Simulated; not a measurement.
# Relaxation around Mg on the Sr site in SrO

Mg on the Sr site in SrO, a crystal with space group Fm3̄m: neutral, in a supercell of 54 atoms. The atoms were relaxed with r²SCAN.

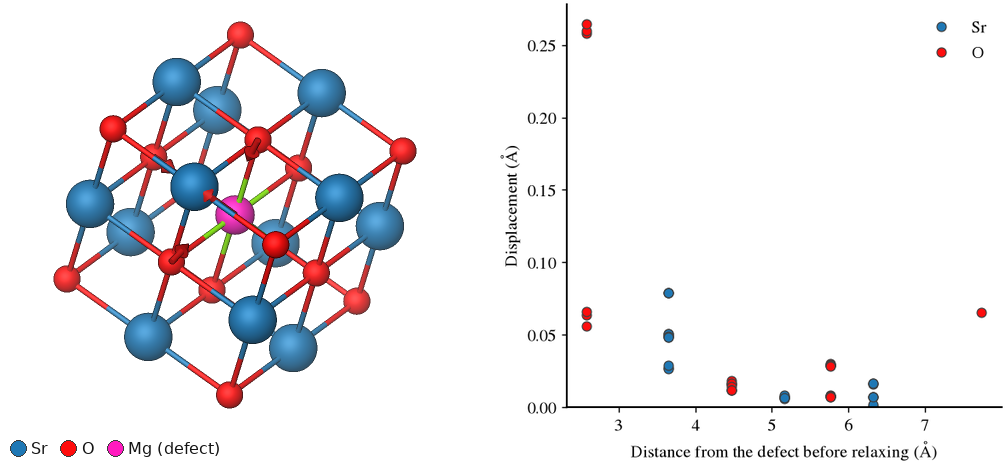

Left: the surroundings of the defect before relaxing, with arrows 3 times as long as the displacements. Right: how far each other atom moves.

The nearest neighbours of the Mg atom are six O. Some of them move toward it and others away: O from 2.58 Å to 2.09–2.93 Å. Mg itself leaves the site's centre by 0.46 Å. The largest displacement of another atom is 0.26 Å; beyond 5.5 Å, half the shortest distance between a defect and its periodic image, no atom moves by more than 0.07 Å.

Cost of the run (relaxation of atoms, r2SCAN, Sr26MgO27, 54 atoms, k-mesh 1×1×1, cutoff 500 eV): 3.5 min of wall time on 4 threads of Arm Neoverse V1, shared host.
